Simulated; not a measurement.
# Magnetic order in a calculation of NiS₂

NiS₂ in the orthorhombic space group Pnnm. Collinear spins, PBEsol+U. Red arrows stand for moments up, blue ones for moments down; the arrows' direction in space is only a way to draw them. Other atoms are drawn small. Thin lines mark a cell that repeats in the calculation.

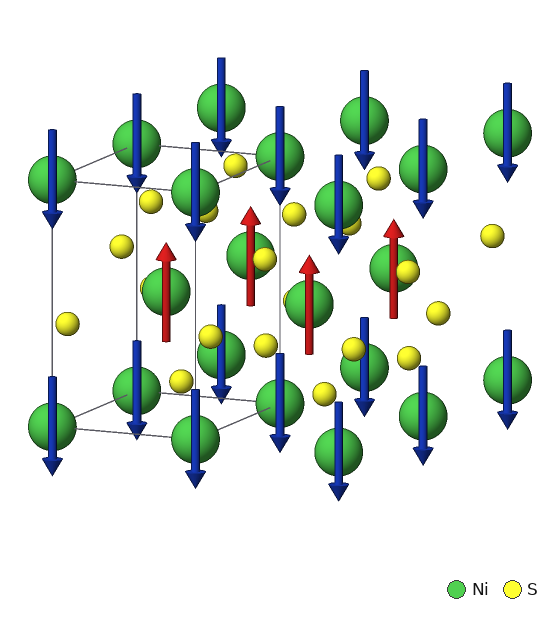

The Ni atoms carry 1.35 μB each, as the program attributes them to the atoms. Counted once each, as many moments point up as down, so the order is antiferromagnetic; the picture shows some atoms more than once. Seen from any one Ni atom, both Ni at 3.56 Å are parallel; all eight Ni at 4.08 Å are antiparallel; both Ni at 4.61 Å are parallel. Whether this order is the lowest in energy takes runs of other orders to tell.

Run time: 38 s on 4 threads of Arm Neoverse V1, shared host (SCF, PBEsol+U, spin-polarised, NiS2, 6 atoms, k-mesh 8×10×6, cutoff 420 eV).
